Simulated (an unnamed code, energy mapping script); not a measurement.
# MnS2 monolayer: exchange couplings from total energies, part 2 of 3

Wanted: the magnetic order of MnS2 monolayer, its couplings and an estimate of its ordering temperature, by PBE+U (3.4 eV).

PBE with U = 3.4 eV on Mn d, ortho-atomic projectors; plane waves, U on orthogonalised atomic orbitals unless named otherwise, collinear spin, no spin–orbit coupling.

So far. Step 4 (Order 1: parallel, cell A of 6 atoms): The run ends ferromagnetic.

### Step 5. Compensated +− start in cell A (6 atoms)

This order reverses 4 of the 6 neighbours at 3.36 Å, 4 of the 6 neighbours at 5.82 Å and 0 of the 6 neighbours at 6.72 Å, counted for an average magnetic atom.

input.yaml reads:

```yaml
crystal:
  lattice:
    - [3.362157862, 0.0, 0.0]
    - [-3.362157862, 5.82342824, 0.0]
    - [0.0, 0.0, 17.614128]
  atoms:
    - { symbol: Mn, position: [0.0, 0.0, 0.5], spin: 4.5 }
    - { symbol: Mn, position: [0.0, 0.5, 0.5], spin: -4.5 }
    - { symbol: S, position: [0.333333333, 0.333333334, 0.574205] }
    - { symbol: S, position: [0.333333333, 0.833333333, 0.574205] }
    - { symbol: S, position: [0.666666667, 0.166666666, 0.425795] }
    - { symbol: S, position: [0.666666667, 0.666666667, 0.425795] }
magnetization:
  spin_polarized: true
kpoints:
  mp_grid: { grid: [12, 6, 1] }
hamiltonian:
  xc: pbe
  hubbard:
    sites:
      - { species: Mn, l: d, u_eff: 3.4 }
      - { site: 0, l: d, u_eff: 3.4, starting_ns: [{ spin: up, occupation_matrix: mn1_major }, { spin: down, occupation_matrix: mn1_minor }] }
      - { site: 1, l: d, u_eff: 3.4, starting_ns: [{ spin: up, occupation_matrix: mn1_minor }, { spin: down, occupation_matrix: mn1_major }] }
    projectors: ortho-atomic
    occupation_matrices:
      mn1_major:
        matrix:
          - [0.991, 0.0, 0.0, 0.0, 0.0]
          - [0.0, 0.835, 0.0, 0.0, -0.107]
          - [0.0, 0.0, 0.835, -0.107, 0.0]
          - [0.0, 0.0, -0.107, 0.919, 0.0]
          - [0.0, -0.107, 0.0, 0.0, 0.919]
      mn1_minor:
        matrix:
          - [0.07, 0.0, 0.0, 0.0, 0.0]
          - [0.0, 0.277, 0.0, 0.0, 0.139]
          - [0.0, 0.0, 0.277, 0.139, 0.0]
          - [0.0, 0.0, 0.139, 0.178, 0.0]
          - [0.0, 0.139, 0.0, 0.0, 0.178]
scf:
  occupations: { method: fermi_dirac, width: 0.07 }
output:
  eigenvalues: true
  write_density: true
  write_potential: true
  elf: true
  volumetric_format: npy
```

On the command line:

```console
$ dft run input.yaml --threads 4 --pin off --max-ram 8192MiB --backend cpu --events-out ev --progress --plain --runs-dir out
```

Numbers of over 12 decimals in the logs are rounded to 6 here.

Output:

```text
[...]
Crystal: 6 atoms, lattice volume = 344.872 Å³
Basis set: ecut = 420 eV, 6743 PW (Γ)
Bands: 38, of which v1, the nominal top of the filled ones, is band 27 counted from 1 (26 counted from 0)
Symmetry: 4 space group operations
[...]
k-points: 25 of 72
[...]
Starting moments: Σ|m| = 9 μB on 2 of 6 sites
Starting magnetic order: antiferromagnet; a translation exchanges its spin sublattices: spin-degenerate at every k-point
[...]
the translation (0, 0.5, 0) carries every atom to within crystal.symmetry.tolerance of an atom of its element with the starting moment reversed, but both spin channels are solved: the dense FFT box has an odd point count along it
SCF iter   1: F=—  HF=-11404.184521 eV  |F-HF|=—  |Δ(HF+E_count)|=         —  Δρ=2.52e-2 (↑2.52e-2 ↓2.52e-2)  dr2=1.68e0  dr2_m=1.65e0  M=0.000 μB ∫|m|=8.139 μB  β_m=0.30  ethr=3.10e-3  ⟨swp⟩=9.1  Hψ=10074  notcnv=0  defer=52
[...]
SCF iter  17: F=-11405.073768 eV  HF=-11405.073768 eV  |F-HF|=3.17e-8  |Δ(HF+E_count)|=   7.67e-8  Δρ=1.66e-6 (↑1.66e-6 ↓1.26e-6)  dr2=4.17e-8  dr2_m=2.99e-9  M=0.000 μB ∫|m|=7.835 μB  ethr=1.61e-10  ⟨swp⟩=1.0  Hψ=4769  notcnv=0
SCF 1 converged in 17 iterations: F = -11405.073768 eV  dr2 = 4.17e-8
[...]
SCF converged after 17 iterations
[...]
Magnetization: 0.0000 μB (27.0000 up, 27.0000 down)
Absolute magnetization: 7.8326 μB (∫|ρ↑−ρ↓|, with the PAW one-centre terms)
[...]
Per-site moments (μB) at R_I (Å): [(3.178766, 0.965323), (-3.178762, 0.965323), (0.062426, 0.965323), (-0.062424, 0.965323), (-0.062424, 0.965323), (0.062426, 0.965323)]
Free energy (F): -11405.073768 eV
[...]
Internal energy: -11405.064094 eV  (E = F + TS)
E sigma→0 (E₀):  -11405.068931 eV
Entropy (-TS):   -0.009674 eV (-1.612 meV/atom)
Fermi energy:    -1.399797 eV
[...]
--- Specified on-site occupations, and those of the state reported ---
  electrons in the specified blocks: 10.9580 specified, 10.9853 found
[...]
--- Band table (eV; the first three rows and the last of 50) ---
  k-point 0 ↑: bands = [... 23 lower, -3.3409, -2.6427, -1.4625, -1.4592, -0.4780, -0.1585, 0.0486, 1.2032, ... 7 higher]
  k-point 1 ↑: bands = [... 23 lower, -3.1771, -2.5024, -1.9219, -1.6455, -0.3147, -0.2966, 0.0548, 1.2231, ... 7 higher]
  k-point 2 ↑: bands = [... 23 lower, -2.8583, -2.7249, -2.2286, -2.0052, -0.7549, -0.0351, 0.0585, 1.1518, ... 7 higher]
  k-point 24 ↓: bands = [... 23 lower, -4.1153, -3.9148, -3.1730, -2.9822, -1.1313, -0.2642, 0.5010, 0.7552, ... 7 higher]
Occupation matrices written to <dir>
```

Wall time 19 s (4 threads of Arm Neoverse V2, shared host); peak memory 1.3 GiB; 75 s of CPU time.

Spin moment in the sphere by atom:

```
atom  spin moment in the sphere (μB)
 Mn1                            3.18
 Mn2                           -3.18
  S3                            0.06
  S4                           -0.06
  S5                           -0.06
  S6                            0.06
```

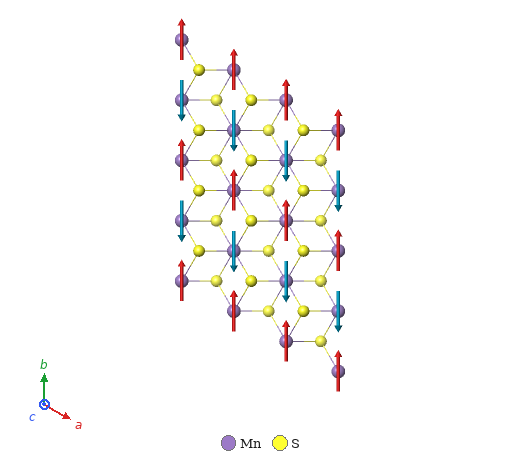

Spin moment in the sphere as arrows, the longest 3.18 μB. Up and down stand for the sign. Arrows give size and sign along the axis of quantisation, drawn up and down the page. The two directions have two colours. 3×2×1 cells are drawn. Some periodic images of atoms are drawn too.

The run ends antiferromagnetic, 72.22 meV a magnetic atom above the parallel order of its cell (energies taken at zero occupation width, not the printed F).

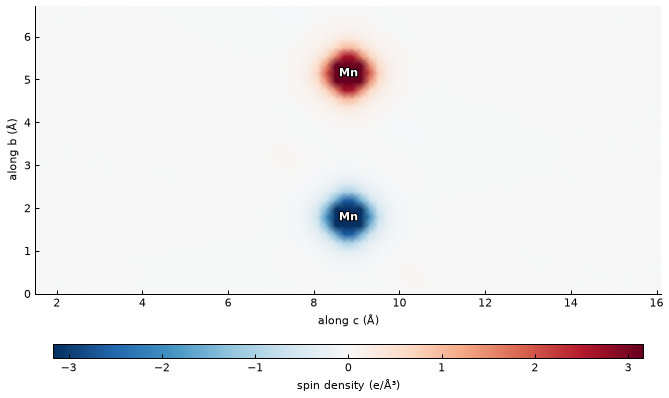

Spin density in the cb plane at fractional x = 0.000, with atoms of Mn within 0.2 Å of it. The map starts off the cell's origin, so that atoms lie inside it. The far vacuum is left out of the map.

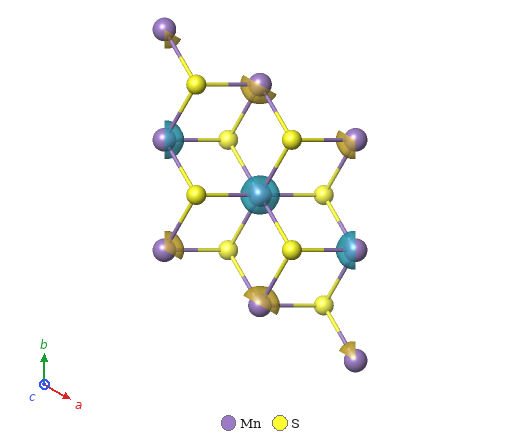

Surfaces of spin density = ±1.1 e/Å³, which hold about 50 % of the integral of its size. The two colours are the two signs. 2×1×1 cells are drawn.

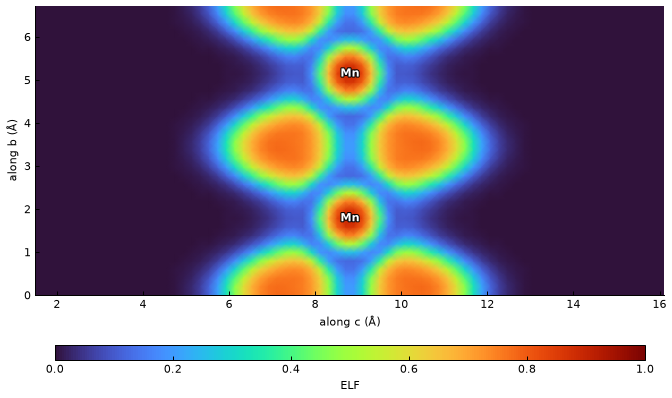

ELF in the cb plane at fractional x = 0.000, with atoms of Mn within 0.2 Å of it. It is the smooth field of the valence electrons, not physical close to the nuclei. The map starts off the cell's origin, so that atoms lie inside it. The far vacuum is left out of the map.

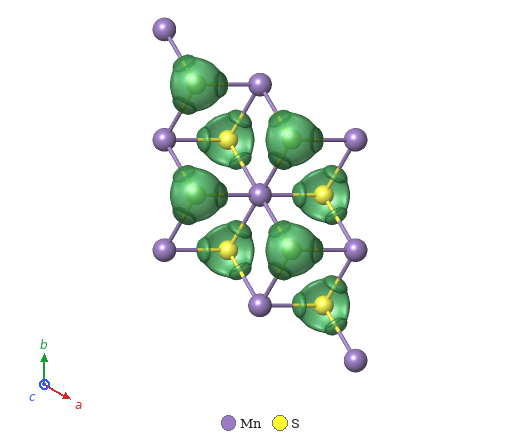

Surface of ELF = 0.85. 2×1×1 cells are drawn.

### Step 6. Parallel start in cell B (9 atoms)

A new cell needs its own zero of energy.

input.yaml reads:

```yaml
crystal:
  lattice:
    - [0.0, 5.82342824, 0.0]
    - [-5.043236793, 8.73514236, 0.0]
    - [0.0, 0.0, 17.614128]
  atoms:
    - { symbol: Mn, position: [0.0, 0.0, 0.5], spin: 4.5 }
    - { symbol: Mn, position: [0.0, 0.333333333, 0.5], spin: 4.5 }
    - { symbol: Mn, position: [0.0, 0.666666667, 0.5], spin: 4.5 }
    - { symbol: S, position: [0.333333333, 0.0, 0.574205] }
    - { symbol: S, position: [0.333333333, 0.333333334, 0.574205] }
    - { symbol: S, position: [0.333333333, 0.666666667, 0.574205] }
    - { symbol: S, position: [0.666666667, 0.666666666, 0.425795] }
    - { symbol: S, position: [0.666666667, 0.0, 0.425795] }
    - { symbol: S, position: [0.666666667, 0.333333333, 0.425795] }
magnetization:
  spin_polarized: true
kpoints:
  mp_grid: { grid: [12, 12, 1] }
hamiltonian:
  xc: pbe
  hubbard:
    sites:
      - { species: Mn, l: d, u_eff: 3.4 }
      - { site: 0, l: d, u_eff: 3.4, starting_ns: [{ spin: up, occupation_matrix: mn1_major }, { spin: down, occupation_matrix: mn1_minor }] }
      - { site: 1, l: d, u_eff: 3.4, starting_ns: [{ spin: up, occupation_matrix: mn1_major }, { spin: down, occupation_matrix: mn1_minor }] }
      - { site: 2, l: d, u_eff: 3.4, starting_ns: [{ spin: up, occupation_matrix: mn1_major }, { spin: down, occupation_matrix: mn1_minor }] }
    projectors: ortho-atomic
    occupation_matrices:
      mn1_major:
        matrix:
          - [0.991, 0.0, 0.0, 0.0, 0.0]
          - [0.0, 0.835, 0.0, 0.0, -0.107]
          - [0.0, 0.0, 0.835, -0.107, 0.0]
          - [0.0, 0.0, -0.107, 0.919, 0.0]
          - [0.0, -0.107, 0.0, 0.0, 0.919]
      mn1_minor:
        matrix:
          - [0.07, 0.0, 0.0, 0.0, 0.0]
          - [0.0, 0.277, 0.0, 0.0, 0.139]
          - [0.0, 0.0, 0.277, 0.139, 0.0]
          - [0.0, 0.0, 0.139, 0.178, 0.0]
          - [0.0, 0.139, 0.0, 0.0, 0.178]
scf:
  occupations: { method: fermi_dirac, width: 0.07 }
output:
  eigenvalues: true
```

Output:

```text
[...]
Crystal: 9 atoms, lattice volume = 517.308 Å³
Basis set: ecut = 420 eV, 10127 PW (Γ)
Bands: 57, of which v1, the nominal top of the filled ones, is band 41 counted from 1 (40 counted from 0)
Symmetry: 36 space group operations
[...]
k-points: 19 of 144
[...]
Starting moments: Σ|m| = 13.5 μB on 3 of 9 sites
[...]
k-point 1 ↑: bands = [... 37 lower, -4.0248, -3.8204, -3.6813, -3.6649, -3.5443, -2.4549, -1.4385, -1.3464, ... 12 higher]
  k-point 2 ↑: bands = [... 37 lower, -4.0685, -3.8647, -3.6094, -3.4706, -3.2212, -2.3422, -1.7546, -1.4574, ... 12 higher]
  k-point 18 ↓: bands = [... 37 lower, 0.0138, 0.0138, 1.0006, 1.0006, 1.0006, 1.1980, 1.1980, 1.1980, ... 12 higher]
Occupation matrices written to <dir>
[key lines of the parts left out:]
SCF converged after 15 iterations
Magnetization: 9.0008 μB (45.0004 up, 35.9996 down)
Free energy (F): -17107.826145 eV
Fermi energy:    -1.254164 eV
```

The job ended after 27 s (4 threads; peak memory 1.8 GiB; 1.8 min of CPU time).

The run ends ferromagnetic. For each magnetic atom its energy differs from the parallel run of the first cell by 0.07 meV, an error that one common reference would have brought in.

### Step 7. Uncompensated ++− start in cell B (9 atoms)

This order reverses 4 of the 6 neighbours at 3.36 Å, 0 of the 6 neighbours at 5.82 Å and 4 of the 6 neighbours at 6.72 Å, counted for an average magnetic atom.

Edit input.yaml of step 6 so:

```diff
@@ -8,3 +8,3 @@
     - { symbol: Mn, position: [0.0, 0.333333333, 0.5], spin: 4.5 }
-    - { symbol: Mn, position: [0.0, 0.666666667, 0.5], spin: 4.5 }
+    - { symbol: Mn, position: [0.0, 0.666666667, 0.5], spin: -4.5 }
     - { symbol: S, position: [0.333333333, 0.0, 0.574205] }
@@ -26,3 +26,3 @@
       - { site: 1, l: d, u_eff: 3.4, starting_ns: [{ spin: up, occupation_matrix: mn1_major }, { spin: down, occupation_matrix: mn1_minor }] }
-      - { site: 2, l: d, u_eff: 3.4, starting_ns: [{ spin: up, occupation_matrix: mn1_major }, { spin: down, occupation_matrix: mn1_minor }] }
+      - { site: 2, l: d, u_eff: 3.4, starting_ns: [{ spin: up, occupation_matrix: mn1_minor }, { spin: down, occupation_matrix: mn1_major }] }
     projectors: ortho-atomic
```

Output:

```text
[...]
Crystal: 9 atoms, lattice volume = 517.308 Å³
Basis set: ecut = 420 eV, 10127 PW (Γ)
Bands: 57, of which v1, the nominal top of the filled ones, is band 41 counted from 1 (40 counted from 0)
Symmetry: 12 space group operations
[...]
k-points: 19 of 144
[...]
Starting moments: Σ|m| = 13.5 μB on 3 of 9 sites
[...]
k-point 1 ↑: bands = [... 37 lower, -3.8003, -3.6506, -2.5520, -1.5771, -1.4720, -0.8377, -0.7990, -0.3092, ... 12 higher]
  k-point 2 ↑: bands = [... 37 lower, -3.6640, -3.3851, -2.4280, -1.9634, -1.6323, -0.9348, -0.7956, -0.3266, ... 12 higher]
  k-point 18 ↓: bands = [... 37 lower, -2.7230, -2.7061, -0.6923, -0.6923, 0.3461, 0.7275, 0.7275, 0.9389, ... 12 higher]
Occupation matrices written to <dir>
[key lines of the parts left out:]
SCF converged after 17 iterations
Magnetization: 3.0015 μB (42.0008 up, 38.9992 down)
Free energy (F): -17107.666210 eV
Fermi energy:    -1.284152 eV
```

Run time: 32 s. Hardware: 4 threads; peak memory 1.8 GiB; 2.1 min of CPU time.

The run ends ferrimagnetic, 52.16 meV a magnetic atom above the parallel order of its cell (energies taken at zero occupation width, not the printed F).

### Step 8. Order 5: parallel, cell C of 9 atoms

The parallel order again, as the reference for this cell.

This run holds the same structure in another cell (a 5.823 → 3.362 Å, γ 30.0 → 120.0°).

input.yaml reads:

```yaml
crystal:
  lattice:
    - [3.362157862, 0.0, 0.0]
    - [-5.043236793, 8.73514236, 0.0]
    - [0.0, 0.0, 17.614128]
  atoms:
    - { symbol: Mn, position: [0.0, 0.0, 0.5], spin: 4.5 }
    - { symbol: Mn, position: [0.0, 0.333333333, 0.5], spin: 4.5 }
    - { symbol: Mn, position: [0.0, 0.666666667, 0.5], spin: 4.5 }
    - { symbol: S, position: [0.333333333, 0.222222222, 0.574205] }
    - { symbol: S, position: [0.333333333, 0.555555556, 0.574205] }
    - { symbol: S, position: [0.333333333, 0.888888889, 0.574205] }
    - { symbol: S, position: [0.666666667, 0.111111111, 0.425795] }
    - { symbol: S, position: [0.666666667, 0.444444444, 0.425795] }
    - { symbol: S, position: [0.666666667, 0.777777778, 0.425795] }
magnetization:
  spin_polarized: true
kpoints:
  mp_grid: { grid: [12, 4, 1] }
hamiltonian:
  xc: pbe
  hubbard:
    sites:
      - { species: Mn, l: d, u_eff: 3.4 }
      - { site: 0, l: d, u_eff: 3.4, starting_ns: [{ spin: up, occupation_matrix: mn1_major }, { spin: down, occupation_matrix: mn1_minor }] }
      - { site: 1, l: d, u_eff: 3.4, starting_ns: [{ spin: up, occupation_matrix: mn1_major }, { spin: down, occupation_matrix: mn1_minor }] }
      - { site: 2, l: d, u_eff: 3.4, starting_ns: [{ spin: up, occupation_matrix: mn1_major }, { spin: down, occupation_matrix: mn1_minor }] }
    projectors: ortho-atomic
    occupation_matrices:
      mn1_major:
        matrix:
          - [0.991, 0.0, 0.0, 0.0, 0.0]
          - [0.0, 0.835, 0.0, 0.0, -0.107]
          - [0.0, 0.0, 0.835, -0.107, 0.0]
          - [0.0, 0.0, -0.107, 0.919, 0.0]
          - [0.0, -0.107, 0.0, 0.0, 0.919]
      mn1_minor:
        matrix:
          - [0.07, 0.0, 0.0, 0.0, 0.0]
          - [0.0, 0.277, 0.0, 0.0, 0.139]
          - [0.0, 0.0, 0.277, 0.139, 0.0]
          - [0.0, 0.0, 0.139, 0.178, 0.0]
          - [0.0, 0.139, 0.0, 0.0, 0.178]
scf:
  occupations: { method: fermi_dirac, width: 0.07 }
output:
  eigenvalues: true
```

Output:

```text
[...]
Crystal: 9 atoms, lattice volume = 517.308 Å³
Basis set: ecut = 420 eV, 10135 PW (Γ)
Bands: 57, of which v1, the nominal top of the filled ones, is band 41 counted from 1 (40 counted from 0)
Symmetry: 12 space group operations
[...]
k-points: 17 of 48
[...]
Starting moments: Σ|m| = 13.5 μB on 3 of 9 sites
[...]
k-point 1 ↑: bands = [... 37 lower, -3.2232, -3.2036, -3.0733, -2.3789, -2.3220, -2.1306, -1.6638, -1.4051, ... 12 higher]
  k-point 2 ↑: bands = [... 37 lower, -3.3720, -3.2558, -2.4619, -2.4619, -2.1012, -2.1012, -1.6848, -1.6848, ... 12 higher]
  k-point 16 ↓: bands = [... 37 lower, 0.0928, 0.5755, 0.7689, 0.8039, 0.8039, 1.0995, 1.2098, 1.2098, ... 12 higher]
Occupation matrices written to <dir>
[key lines of the parts left out:]
SCF converged after 15 iterations
Magnetization: 9.0011 μB (45.0006 up, 35.9994 down)
Free energy (F): -17107.826439 eV
Fermi energy:    -1.252918 eV
```

The job ended after 27 s (4 threads; peak memory 1.6 GiB).

The run ends ferromagnetic. For each magnetic atom its energy differs from the parallel run of the first cell by 0.00 meV, an error that one common reference would have brought in.

### Step 9. Uncompensated ++− start in cell C (9 atoms)

This order reverses 2.67 of the 6 neighbours at 3.36 Å, 4 of the 6 neighbours at 5.82 Å and 2.67 of the 6 neighbours at 6.72 Å, counted for an average magnetic atom.

Edit input.yaml of step 8 so:

```diff
@@ -8,3 +8,3 @@
     - { symbol: Mn, position: [0.0, 0.333333333, 0.5], spin: 4.5 }
-    - { symbol: Mn, position: [0.0, 0.666666667, 0.5], spin: 4.5 }
+    - { symbol: Mn, position: [0.0, 0.666666667, 0.5], spin: -4.5 }
     - { symbol: S, position: [0.333333333, 0.222222222, 0.574205] }
@@ -26,3 +26,3 @@
       - { site: 1, l: d, u_eff: 3.4, starting_ns: [{ spin: up, occupation_matrix: mn1_major }, { spin: down, occupation_matrix: mn1_minor }] }
-      - { site: 2, l: d, u_eff: 3.4, starting_ns: [{ spin: up, occupation_matrix: mn1_major }, { spin: down, occupation_matrix: mn1_minor }] }
+      - { site: 2, l: d, u_eff: 3.4, starting_ns: [{ spin: up, occupation_matrix: mn1_minor }, { spin: down, occupation_matrix: mn1_major }] }
     projectors: ortho-atomic
```

Output:

```text
[...]
Crystal: 9 atoms, lattice volume = 517.308 Å³
Basis set: ecut = 420 eV, 10135 PW (Γ)
Bands: 57, of which v1, the nominal top of the filled ones, is band 41 counted from 1 (40 counted from 0)
Symmetry: 4 space group operations
[...]
k-points: 17 of 48
[...]
Starting moments: Σ|m| = 13.5 μB on 3 of 9 sites
[...]
k-point 1 ↑: bands = [... 37 lower, -2.4577, -2.3499, -2.3428, -1.8239, -1.5509, -0.8106, -0.2460, -0.1662, ... 12 higher]
  k-point 2 ↑: bands = [... 37 lower, -2.5652, -2.2222, -2.1445, -2.0306, -1.7966, -0.7960, -0.4988, -0.1497, ... 12 higher]
  k-point 16 ↓: bands = [... 37 lower, -3.2594, -3.1194, -0.6807, -0.5739, 0.3568, 0.6488, 0.6676, 0.8446, ... 12 higher]
Occupation matrices written to <dir>
[key lines of the parts left out:]
SCF converged after 16 iterations
Magnetization: 3.0022 μB (42.0011 up, 38.9989 down)
Free energy (F): -17107.702990 eV
Fermi energy:    -1.276669 eV
```

The job ended after 26 s (4 threads; peak memory 1.7 GiB; 1.7 min of CPU time).

The run ends ferrimagnetic, 40.16 meV a magnetic atom above the parallel order of its cell (energies taken at zero occupation width, not the printed F).

(Part 2 of 3 ends here.)

[Logs and program files are shortened in this print: banners, set-up blocks, solver, clock and traceback lines can be left out without a mark of their own.]

[Logs are printed without paths, hosts, clocks, repeated set-up lines and the standing remarks that a program may print on its own settings, such as how far it seeks lower states.]

[Hosts, paths, dates, database ids (printed as entryN), source tags and the programs' standing remarks are cut or masked in the printed files.]

[Where a cell is said to come from a database of computed structures, the database is the Materials Project.]
